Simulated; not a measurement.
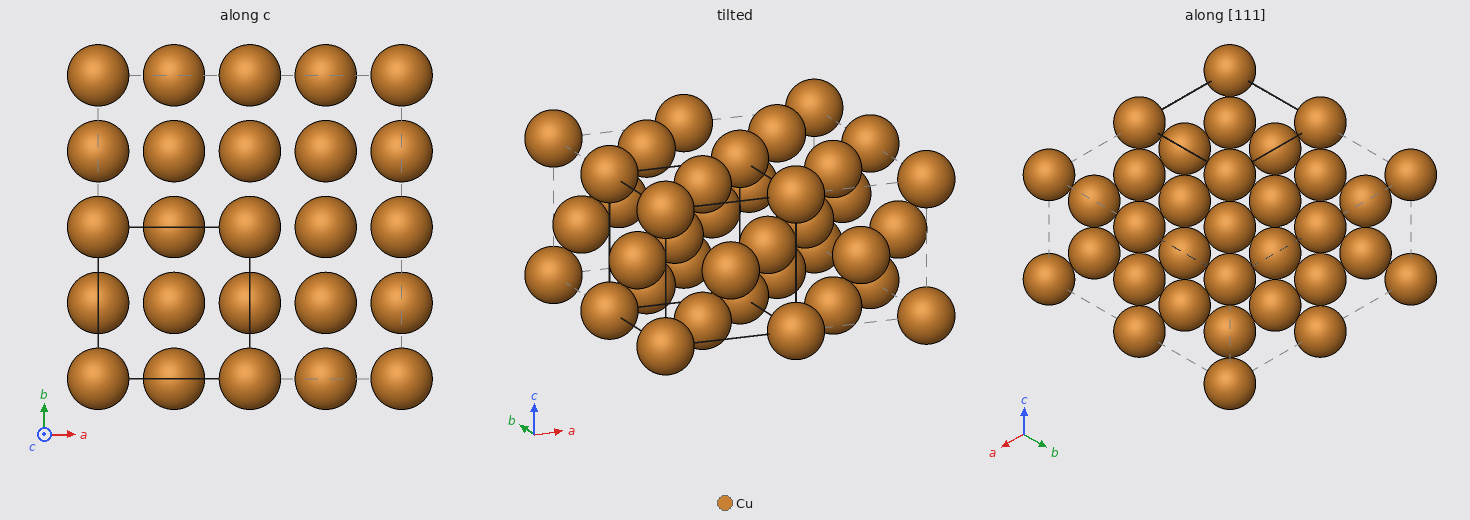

This spheres-only model is shown along the c axis, slightly off an axis and along [111]. The drawing covers 2×2×1 cells, and the solid lines enclose one conventional unit cell.

The element is copper. The atoms follow space group Fm-3m (No. 225); the Bravais lattice is face-centred cubic. Prototype: face-centred cubic (Cu type). The cell holds four atoms. Each Cu atom is coordinated by twelve Cu in a cuboctahedral arrangement.

The structure was taken from a structure based on an entry of the Materials Project. The picture shows the end point of a geometry optimisation with DFT PBE, scalar-relativistic, plane waves, PAW.

Cost: a run of the PBE cell relaxation behind this took 1.5 s (wall time) on 8 threads of AMD EPYC 9R45 (Zen 5), with a peak memory of 0.41 GiB. The host was shared with other jobs. The program was a development build.
